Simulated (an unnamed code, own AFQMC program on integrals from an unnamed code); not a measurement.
# SiGeH (quartet): AFQMC on the coupled-cluster ladder at angle Si1–Ge2–H3 = 139.7°, cc-pVDZ

How near does AFQMC come to the top of the ladder for SiGeH (quartet)?

Program: unnamed code, Gaussian basis, and an in-house AFQMC program on its integrals; all values are calculated. Level of theory: cc-pVDZ, frozen cores. These are calculated values, not measurements.

To be run: PBE (unrestricted); r2SCAN (unrestricted); PBE0 (unrestricted); B3LYP (unrestricted); wB97M-V (unrestricted); B2PLYP (unrestricted); CCSD(T) on UHF; CCSDT(Q) on UHF; Phaseless AFQMC, CISD trial on UHF; Phaseless AFQMC, single-determinant trial on UHF; Free-projection AFQMC, CISD trial on UHF; Free-projection AFQMC, single-determinant trial on UHF; Phaseless AFQMC, first-order trial on UHF; Free-projection AFQMC, CISD trial on UHF.

3 further runs of the same task are left out: 3 that didn't finish.

### 1 What is computed

The geometry derives from a PBE0/def2-TZVP stationary point (not a proven minimum). One angle is set to the value named; bond lengths are kept. No spin-orbit coupling is included. The filled d shell of Ge may be among the frozen orbitals whatever the setting's name suggests; the logs give the count.

3 atoms, charge 0, spin multiplicity 4.

Atoms are counted from 1 here; the program's logs count them from 0.

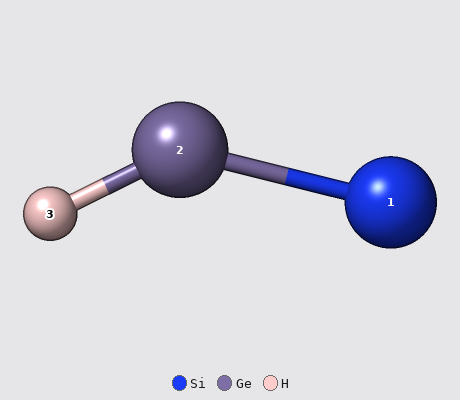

The structure; silicon blue, germanium purple, hydrogen pink; atoms are numbered from 1 in the order of the file.

Coordinates:

```csv
atom,x (Å),y (Å),z (Å)
Si1,0.00000,-0.84204,1.84722
Ge2,0.00000,-0.23172,-0.46773
H3,0.00000,1.07377,-1.37949
```

### 2 PBE (unrestricted)

File in.yaml:

```yaml
crystal:
  periodic: [false, false, false]
  atoms:
    - {symbol: Si, position_ang: [0.000000, -0.842044, 1.847222]}
    - {symbol: Ge, position_ang: [0.000000, -0.231725, -0.467732]}
    - {symbol: H, position_ang: [0.000000, 1.073769, -1.379491]}
basis:
  gaussian: {orbitals: cc-pVDZ}
magnetization: {spin_polarized: true, initial_magnetization: 3}
hamiltonian: {xc: {name: PBE}}
output: {orbitals: {seedname: orbitals}}
```

On the command line:

```
> dft run in.yaml --threads 1 --pin off --events-out ev --progress --plain --max-ram 1382MiB
```

What it wrote:

```text
Functional definition: PBE
  name "PBE"
  cite "Perdew, Burke & Ernzerhof, Phys. Rev. Lett. 77, 3865 (1996) doi:10.1103/PhysRevLett.77.3865"
  parent pbe
  parameter kappa = 0.804
  parameter beta = 0.06672455060314922
  exchange = pbe_x(kappa = kappa, mu = beta*pi^2/3)
  correlation = pbe_c(beta = beta)
556 factors; integrals over basis functions are off by at most 1.3e-3 eV
mean field evaluation 1: about -64394.5352 eV, gradient 6.9e0 eV
mean field evaluation 2: about -64394.8087 eV, gradient 4.3e0 eV
mean field evaluation 4: about -64394.9738 eV, gradient 1.2e0 eV
mean field evaluation 8: about -64394.9863 eV, gradient 1.4e-2 eV
mean field evaluation 16: about -64394.2080 eV, gradient 3.1e0 eV
mean field evaluation 32: about -64394.8715 eV, gradient 1.1e0 eV
mean field -64394.98627537 eV, -2366.4720971303 hartree, gradient 2.0e-5 eV, S^2 3.753347; 4 other end points of the search recorded, 0 dependent functions left out
reference -64394.98630670 eV, -2366.4720982817 hartree; 25, 22 occupied and 25, 28 virtual orbitals, 556 factors
Total energy: -64394.98630670 eV, -2366.4720982817 hartree
```

Run time: 2.4 s. Hardware: 1 thread of Arm Neoverse V2, shared host.

From the report: ⟨S²⟩ of the determinant 3.753 (pure quartet: 3.75).

### 3 r2SCAN (unrestricted)

Edit in.yaml of step 2 so:

```diff
@@ -9,3 +9,2 @@
 magnetization: {spin_polarized: true, initial_magnetization: 3}
-hamiltonian: {xc: {name: PBE}}
-output: {orbitals: {seedname: orbitals}}
+hamiltonian: {xc: {name: r2SCAN}}
```

Launched as before.

What it wrote, cut to the lines that bear on the results:

```text
Functional definition: r2SCAN
  name "r2SCAN"
  cite "Furness, Kaplan, Ning, Perdew & Sun, J. Phys. Chem. Lett. 11, 8208 (2020) doi:10.1021/acs.jpclett.0c02405"
  cite "Furness, Kaplan, Ning, Perdew & Sun, J. Phys. Chem. Lett. 11, 9248 (2020) doi:10.1021/acs.jpclett.0c03077"
  parent r2scan
[...]
556 factors; integrals over basis functions are off by at most 1.3e-3 eV
[...]
mean field -64406.43514648 eV, -2366.8928353834 hartree, gradient 1.3e-5 eV, S^2 3.757856; 5 other end points of the search recorded, 0 dependent functions left out
reference -64406.43515646 eV, -2366.8928357501 hartree; 25, 22 occupied and 25, 28 virtual orbitals, 556 factors
Total energy: -64406.43515646 eV, -2366.8928357501 hartree
```

It took 6.5 s on 1 thread of Arm Neoverse V2, shared host.

From the report: ⟨S²⟩ of the determinant 3.758 (pure quartet: 3.75).

### 4 PBE0 (unrestricted)

Edit in.yaml of step 3 so:

```diff
@@ -9,2 +9,3 @@
 magnetization: {spin_polarized: true, initial_magnetization: 3}
-hamiltonian: {xc: {name: r2SCAN}}
+hamiltonian: {xc: {name: PBE0}}
+output: {orbitals: {seedname: orbitals}}
```

Launched as before.

What it wrote:

```text
Functional definition: PBE0
  name "PBE0"
  cite "Adamo & Barone, J. Chem. Phys. 110, 6158 (1999) doi:10.1063/1.478522"
  cite "Perdew, Burke & Ernzerhof, Phys. Rev. Lett. 77, 3865 (1996) doi:10.1103/PhysRevLett.77.3865"
  parent pbe
  parameter a = 0.25
  parameter kappa = 0.804
  parameter beta = 0.06672455060314922
  exchange = (1 - a)*pbe_x(kappa = kappa, mu = beta*pi^2/3) + a*exact_x
  correlation = pbe_c(beta = beta)
556 factors; integrals over basis functions are off by at most 1.3e-3 eV
mean field evaluation 1: about -64396.8103 eV, gradient 4.7e0 eV
mean field evaluation 2: about -64397.0433 eV, gradient 1.9e0 eV
mean field evaluation 4: about -64397.0767 eV, gradient 7.6e-1 eV
mean field evaluation 8: about -64397.0968 eV, gradient 6.2e-2 eV
mean field evaluation 16: about -64397.0970 eV, gradient 2.8e-4 eV
mean field -64397.09696378 eV, -2366.5496634989 hartree, gradient 3.3e-5 eV, S^2 3.754709; 1 other end points of the search recorded, 0 dependent functions left out
reference -64397.09698728 eV, -2366.5496643625 hartree; 25, 22 occupied and 25, 28 virtual orbitals, 556 factors
Total energy: -64397.09698728 eV, -2366.5496643625 hartree
```

It took 2 s on 1 thread of Arm Neoverse V2, shared host.

From the report: ⟨S²⟩ of the determinant 3.755 (pure quartet: 3.75).

### 5 B3LYP (unrestricted)

Edit in.yaml of step 4 so:

```diff
@@ -9,3 +9,2 @@
 magnetization: {spin_polarized: true, initial_magnetization: 3}
-hamiltonian: {xc: {name: PBE0}}
-output: {orbitals: {seedname: orbitals}}
+hamiltonian: {xc: {name: B3LYP}}
```

Same command.

What it wrote, cut to the lines that bear on the results:

```text
Functional definition: B3LYP
  name "B3LYP"
  cite "Stephens, Devlin, Chabalowski & Frisch, J. Phys. Chem. 98, 11623 (1994) doi:10.1021/j100096a001"
  cite "Becke, Phys. Rev. A 38, 3098 (1988) doi:10.1103/PhysRevA.38.3098"
  cite "Lee, Yang & Parr, Phys. Rev. B 37, 785 (1988) doi:10.1103/PhysRevB.37.785"
  cite "Vosko, Wilk & Nusair, Can. J. Phys. 58, 1200 (1980) doi:10.1139/p80-159"
[...]
556 factors; integrals over basis functions are off by at most 1.3e-3 eV
[...]
mean field -64409.27089569 eV, -2366.9970472446 hartree, gradient 1.7e-5 eV, S^2 3.752930; 1 other end points of the search recorded, 0 dependent functions left out
reference -64409.27109677 eV, -2366.9970546344 hartree; 25, 22 occupied and 25, 28 virtual orbitals, 556 factors
Total energy: -64409.27109677 eV, -2366.9970546344 hartree
```

Run time: 2 s. Hardware: 1 thread of Arm Neoverse V2, shared host.

From the report: ⟨S²⟩ of the determinant 3.753 (pure quartet: 3.75).

### 6 wB97M-V (unrestricted)

Edit in.yaml of step 5 so:

```diff
@@ -9,2 +9,3 @@
 magnetization: {spin_polarized: true, initial_magnetization: 3}
-hamiltonian: {xc: {name: B3LYP}}
+hamiltonian: {xc: {name: wB97M-V}}
+output: {orbitals: {seedname: orbitals}}
```

Launched as before.

What it wrote, cut to the lines that bear on the results:

```text
Functional definition: wB97M-V
  name "wB97M-V"
  cite "Mardirossian & Head-Gordon, J. Chem. Phys. 144, 214110 (2016) doi:10.1063/1.4952647"
  cite "Becke, J. Chem. Phys. 107, 8554 (1997) doi:10.1063/1.475007"
  cite "Vydrov & Van Voorhis, J. Chem. Phys. 133, 244103 (2010) doi:10.1063/1.3521275"
  # Of w^i u^j: cxij and so on, Table III.
[...]
  gx(w, u) = 1 - cx + cx01*u + cx10*w
  gss(w, u) = css00 + css04*u^4 + css10*w + css20*w^2 + css43*w^4*u^3
  gos(w, u) = cos00 + cos10*w + (cos20 + cos21*u)*w^2 + (cos60 + cos61*u)*w^6
[...]
      + integral(e_c_pw_mod_opposite_spin*gos(b97_w_opposite, b97_u_opposite)) + vv10(b, c)
556 factors; integrals over basis functions are off by at most 1.3e-3 eV
163 factors; integrals over basis functions are off by at most 8.4e-6 eV
[...]
mean field -64403.66522510 eV, -2366.7910426504 hartree, gradient 2.4e-5 eV, S^2 3.752863; 1 other end points of the search recorded, 0 dependent functions left out
reference -64403.66525543 eV, -2366.7910437650 hartree; 25, 22 occupied and 25, 28 virtual orbitals, 556 factors
Total energy: -64403.66525543 eV, -2366.7910437650 hartree
```

Run time: 9.5 s. Hardware: 1 thread of Arm Neoverse V2, shared host.

From the report: ⟨S²⟩ of the determinant 3.753 (pure quartet: 3.75).

### 7 B2PLYP (unrestricted)

Edit in.yaml of step 6 so:

```diff
@@ -9,3 +9,3 @@
 magnetization: {spin_polarized: true, initial_magnetization: 3}
-hamiltonian: {xc: {name: wB97M-V}}
-output: {orbitals: {seedname: orbitals}}
+hamiltonian: {xc: {name: B2PLYP}}
+correlation: {electrons: outside_noble_gas}
```

The command is unchanged.

What it wrote, cut to the lines that bear on the results:

```text
Functional definition: B2PLYP
  name "B2PLYP"
  cite "Grimme, J. Chem. Phys. 124, 034108 (2006) doi:10.1063/1.2148954"
  cite "Becke, Phys. Rev. A 38, 3098 (1988) doi:10.1103/PhysRevA.38.3098"
  cite "Lee, Yang & Parr, Phys. Rev. B 37, 785 (1988) doi:10.1103/PhysRevB.37.785"
[...]
556 factors; integrals over basis functions are off by at most 1.3e-3 eV
[...]
mean field -64391.39314787 eV, -2366.3400521305 hartree, gradient 1.3e-6 eV, S^2 3.756450; 2 other end points of the search recorded, 0 dependent functions left out
19 core orbitals not correlated: weight in the atoms' cores, before any rotation towards them, 0.999 or more for the frozen orbitals, at most 0.000 for the correlated occupied ones
reference -64391.39327578 eV, -2366.3400568310 hartree; 6, 3 occupied and 25, 28 virtual orbitals, 556 factors
second order -4.54373689 eV of doubles, -0.00000000 eV of singles
Total energy: -64392.62008474 eV, -2366.3851412287 hartree
```

Run time: 2.4 s. Hardware: 1 thread of Arm Neoverse V2, shared host.

From the report: ⟨S²⟩ of the determinant 3.756 (pure quartet: 3.75).

### 8 CCSD(T) on UHF

Edit in.yaml of step 7 so:

```diff
@@ -9,3 +9,2 @@
 magnetization: {spin_polarized: true, initial_magnetization: 3}
-hamiltonian: {xc: {name: B2PLYP}}
-correlation: {electrons: outside_noble_gas}
+correlation: {method: ccsd_t, electrons: outside_noble_gas, hamiltonian_folder: ham}
```

Same command.

What it wrote, cut to the lines that bear on the results:

```text
Functional definition: HF
  name "HF"
  cite "Fock, Z. Phys. 61, 126 (1930) doi:10.1007/BF01340294"
  parent pbe
[...]
556 factors; integrals over basis functions are off by at most 1.3e-3 eV
[...]
mean field -64348.05855441 eV, -2364.7475351940 hartree, gradient 1.9e-6 eV, S^2 3.768690; 17 other end points of the search recorded, 0 dependent functions left out
determinant -64348.05855441 eV, -2364.7475351940 hartree, with singles and doubles -64352.40620687 eV, -2364.9073084749 hartree
determinant -64347.62591231 eV, -2364.7316358898 hartree, with singles and doubles -64351.78239871 eV, -2364.8843839477 hartree
determinant -64346.02083384 eV, -2364.6726503442 hartree, with singles and doubles -64350.32148698 eV, -2364.8306964322 hartree
determinant -64345.92739248 eV, -2364.6692164374 hartree, with singles and doubles -64349.96043666 eV, -2364.8174280775 hartree
determinant -64345.72934699 eV, -2364.6619383999 hartree, with singles and doubles -64350.41198637 eV, -2364.8340222232 hartree
determinant -64345.36995307 eV, -2364.6487309172 hartree, with singles and doubles -64350.03257782 eV, -2364.8200792161 hartree
determinant -64345.02253614 eV, -2364.6359635805 hartree, with singles and doubles -64349.74017896 eV, -2364.8093337565 hartree
determinant -64344.95773288 eV, -2364.6335821045 hartree, with singles and doubles -64349.44836604 eV, -2364.7986098293 hartree
19 core orbitals not correlated: weight in the atoms' cores, before any rotation towards them, 1.000 or more for the frozen orbitals, at most 0.000 for the correlated occupied ones
reference -64348.05855441 eV, -2364.7475351940 hartree; 6, 3 occupied and 25, 28 virtual orbitals, 556 factors
second order -3.38045043 eV of doubles, -0.00000000 eV of singles
cycle   1  -4.34757059 eV  change    8.2e-5 eV  update   2.4e-3
[...]
cycle   9  -4.34914384 eV  change    1.1e-6 eV  update   4.2e-6
perturbative correction -0.17131781 eV, -0.0062958135 hartree
Total energy: -64352.57901607 eV, -2364.9136590957 hartree
```

Wall time 8.5 s (1 thread of Arm Neoverse V2, shared host).

From the report: ⟨S²⟩ of the determinant 3.769 (pure quartet: 3.75); correlation -4.5205 eV; T1 0.036; largest double amplitude 0.06.

This run also writes the integrals to the folder ham.

### 9 CCSDT(Q) on UHF

Edit in.yaml of step 8 so:

```diff
@@ -9,2 +9,2 @@
 magnetization: {spin_polarized: true, initial_magnetization: 3}
-correlation: {method: ccsd_t, electrons: outside_noble_gas, hamiltonian_folder: ham}
+correlation: {method: ccsdt_q, electrons: outside_noble_gas}
```

Launched as before.

What it wrote, cut to the lines that bear on the results:

```text
Functional definition: HF
  name "HF"
  cite "Fock, Z. Phys. 61, 126 (1930) doi:10.1007/BF01340294"
  parent pbe
[...]
965 factors; integrals over basis functions are off by at most 1.9e-7 eV
[...]
mean field -64348.05862797 eV, -2364.7475378973 hartree, gradient 4.8e-6 eV, S^2 3.768691; 15 other end points of the search recorded, 0 dependent functions left out
determinant -64348.05862797 eV, -2364.7475378973 hartree, with singles and doubles -64352.40628541 eV, -2364.9073113610 hartree
determinant -64347.62598590 eV, -2364.7316385944 hartree, with singles and doubles -64351.78247604 eV, -2364.8843867898 hartree
determinant -64346.02090844 eV, -2364.6726530857 hartree, with singles and doubles -64350.32153848 eV, -2364.8306983246 hartree
determinant -64345.92747828 eV, -2364.6692195906 hartree, with singles and doubles -64349.96031380 eV, -2364.8174235623 hartree
determinant -64345.02260579 eV, -2364.6359661398 hartree, with singles and doubles -64349.74025789 eV, -2364.8093366570 hartree
determinant -64344.95781111 eV, -2364.6335849795 hartree, with singles and doubles -64349.44844792 eV, -2364.7986128383 hartree
19 core orbitals not correlated: weight in the atoms' cores, before any rotation towards them, 1.000 or more for the frozen orbitals, at most 0.000 for the correlated occupied ones
reference -64348.05862797 eV, -2364.7475378973 hartree; 6, 3 occupied and 25, 28 virtual orbitals, 965 factors
second order -3.38046804 eV of doubles, -0.00000000 eV of singles
cycle   1  -4.02038908 eV  change   -6.4e-1 eV  update   9.0e-2
[...]
cycle  21  -4.56792023 eV  change    5.2e-7 eV  update   2.7e-7
perturbative correction -0.01196314 eV, -0.0004396372 hartree
Total energy: -64352.63851134 eV, -2364.9158455068 hartree
```

Run time: 17 s. Hardware: 1 thread of Arm Neoverse V2, shared host.

From the report: ⟨S²⟩ of the determinant 3.769 (pure quartet: 3.75); correlation -4.5799 eV; T1 0.041; largest double amplitude 0.08.

### 10 Phaseless AFQMC, CISD trial on UHF

It reads the integrals that the CCSD(T) run on this determinant wrote.

On the command line:

```
> afqmc ham --method phaseless --trial cisd --walkers 60 --populations 1 --least-time 40 --time-step 0.005 --steps-per-block 50 --equilibration-blocks 28 --max-blocks 300 --target-error 0.00036 --factor-cut 1e-05 --start spin_pure --seed 4739 --release-times 0.24,0.51,0.99,1.62,2.4 --release-step 0.03 --release-every 4 --taylor-order 6
```

What it wrote:

```text
orbitals 31  electrons 6 3  factors 235 of 556
reference energy -2364.74753519 Eh
CCSD correlation -0.15982819 Eh in 14 cycles, weight of the determinant in the CISD state 0.8545
energy of the start -2364.906926 Eh
 block  time / (1/Eh)  mean weight  energy / Eh
     1     0.250  0.9999  -2364.905176
     2     0.500  1.0022  -2364.905400
     3     0.750  0.9998  -2364.905787
     4     1.000  0.9986  -2364.907082
     5     1.250  0.9987  -2364.908342
     6     1.500  0.9996  -2364.908649
     7     1.750  0.9978  -2364.909126
     8     2.000  0.9996  -2364.909377
     9     2.250  1.0000  -2364.908926
    10     2.500  1.0021  -2364.910369
    17     4.250  1.0001  -2364.917610
    25     6.250  0.9999  -2364.913966
    33     8.250  0.9982  -2364.912546
    41    10.250  0.9999  -2364.914148
    49    12.250  1.0001  -2364.913262
    57    14.250  0.9995  -2364.910147
    65    16.250  0.9997  -2364.914341
    73    18.250  0.9997  -2364.922751
    81    20.250  0.9997  -2364.920466
    89    22.250  1.0013  -2364.912159
    97    24.250  0.9994  -2364.912545
   105    26.250  1.0001  -2364.914347
   113    28.250  1.0003  -2364.913187
   121    30.250  0.9993  -2364.915613
   129    32.250  1.0002  -2364.909384
   137    34.250  0.9998  -2364.910572
   145    36.250  0.9998  -2364.916357
   153    38.250  0.9999  -2364.912201
   161    40.250  1.0012  -2364.914285
   169    42.250  0.9991  -2364.911708
   177    44.250  0.9998  -2364.911550
   185    46.250  0.9997  -2364.915339
   193    48.250  1.0002  -2364.915638
   201    50.250  0.9990  -2364.915757
   209    52.250  1.0001  -2364.915151
   217    54.250  1.0010  -2364.911145
   225    56.250  0.9993  -2364.911719
   233    58.250  1.0017  -2364.916581
   241    60.250  1.0011  -2364.922907
   249    62.250  0.9992  -2364.912208
   257    64.250  1.0006  -2364.911685
   265    66.250  1.0008  -2364.916110
   273    68.250  0.9998  -2364.917252
   281    70.250  0.9993  -2364.914866
   289    72.250  0.9997  -2364.912640
   297    74.250  0.9997  -2364.910489
   305    76.250  0.9996  -2364.915090
   313    78.250  0.9996  -2364.918048
   321    80.250  1.0012  -2364.919446
blocks merged  error / Eh  count
     1  0.000183  300
     2  0.000240  150
     4  0.000301  75
     8  0.000388  37
    16  0.000505  18
    32  0.000492  9
released: time / (1/Eh)  energy / Eh  error  mean overlap
  0.24  -2364.914690  0.000349  1.0081
  0.51  -2364.914587  0.000360  1.0159
  0.99  -2364.915136  0.000312  1.0162
  1.62  -2364.915502  0.000312  1.0259
  2.40  -2364.915133  0.000428  1.0480
energy -2364.914654 +/- 0.000505 Eh
```

Energy -64352.6061 ± 0.0137 eV. The run doesn't count as converged. Caveats: constraint bias not in the error; error not settled.

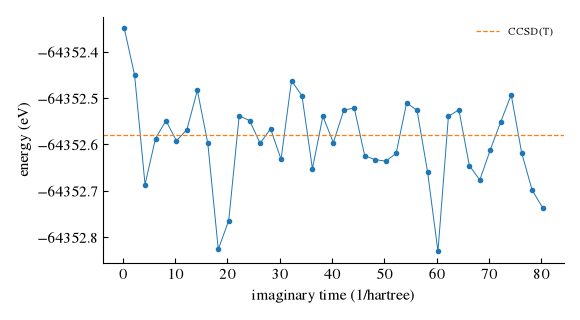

Block energies along the walk.

### 11 Phaseless AFQMC, single-determinant trial on UHF

It reads the integrals that the CCSD(T) run on this determinant wrote.

On the command line:

```
> afqmc ham --method phaseless --trial hf --walkers 120 --populations 1 --least-time 40 --time-step 0.005 --steps-per-block 20 --equilibration-blocks 112 --max-blocks 600 --target-error 0.00108 --factor-cut 1e-05 --start spin_pure --seed 2958 --taylor-order 6
```

What it wrote:

```text
orbitals 31  electrons 6 3  factors 235 of 556
reference energy -2364.74753519 Eh
CCSD correlation -0.15982819 Eh in 14 cycles, weight of the determinant in the CISD state 0.8545
energy of the start -2364.747761 Eh
 block  time / (1/Eh)  mean weight  energy / Eh
     1     0.100  1.0008  -2364.768858
     2     0.200  0.9997  -2364.786821
     3     0.300  1.0019  -2364.802759
     4     0.400  1.0014  -2364.814703
     5     0.500  1.0022  -2364.826701
     6     0.600  1.0002  -2364.837482
     7     0.700  0.9991  -2364.841517
     8     0.800  1.0002  -2364.850091
     9     0.900  1.0000  -2364.859058
    10     1.000  1.0001  -2364.870395
    18     1.800  1.0003  -2364.891898
    35     3.500  0.9995  -2364.894440
    52     5.200  0.9996  -2364.908403
    69     6.900  0.9990  -2364.910764
    86     8.600  1.0008  -2364.889613
   103    10.300  1.0004  -2364.899428
   120    12.000  0.9984  -2364.903326
   137    13.700  0.9983  -2364.912658
   154    15.400  1.0001  -2364.927961
   171    17.100  1.0002  -2364.908951
   188    18.800  1.0009  -2364.909761
   205    20.500  0.9999  -2364.895739
   222    22.200  1.0016  -2364.923000
   239    23.900  0.9998  -2364.922365
   256    25.600  0.9999  -2364.901739
   273    27.300  1.0012  -2364.917956
   290    29.000  1.0007  -2364.917137
   307    30.700  1.0002  -2364.891469
   324    32.400  0.9995  -2364.921119
   341    34.100  1.0005  -2364.910467
   358    35.800  0.9993  -2364.903722
   375    37.500  0.9993  -2364.916225
   392    39.200  0.9991  -2364.914838
   409    40.900  1.0013  -2364.919424
   426    42.600  0.9997  -2364.894741
   443    44.300  1.0004  -2364.893467
   460    46.000  0.9999  -2364.908262
   477    47.700  1.0002  -2364.920379
   494    49.400  1.0015  -2364.916450
   511    51.100  0.9993  -2364.930193
   528    52.800  1.0001  -2364.915861
   545    54.500  0.9992  -2364.894096
   562    56.200  1.0018  -2364.909880
   579    57.900  1.0011  -2364.913648
   596    59.600  1.0000  -2364.923158
   613    61.300  0.9987  -2364.905526
   630    63.000  1.0013  -2364.914323
   647    64.700  1.0010  -2364.924957
   664    66.400  0.9996  -2364.925458
   681    68.100  0.9995  -2364.900846
   698    69.800  1.0010  -2364.918061
blocks merged  error / Eh  count
     1  0.000456  600
     2  0.000618  300
     4  0.000802  150
     8  0.001010  75
    16  0.001273  37
    32  0.001470  18
    64  0.001343  9
energy -2364.912000 +/- 0.001470 Eh
```

Energy -64352.5339 ± 0.0400 eV. Caveats: constraint bias not in the error.

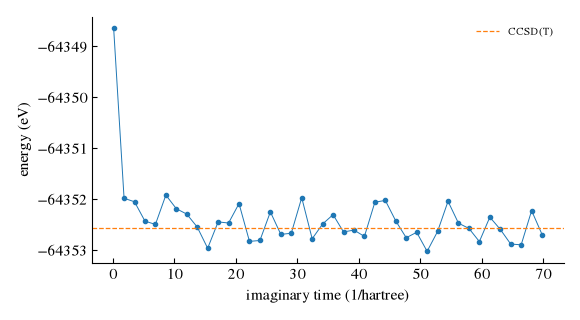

Block energies along the walk.

(Continued in part 2 of 2.)
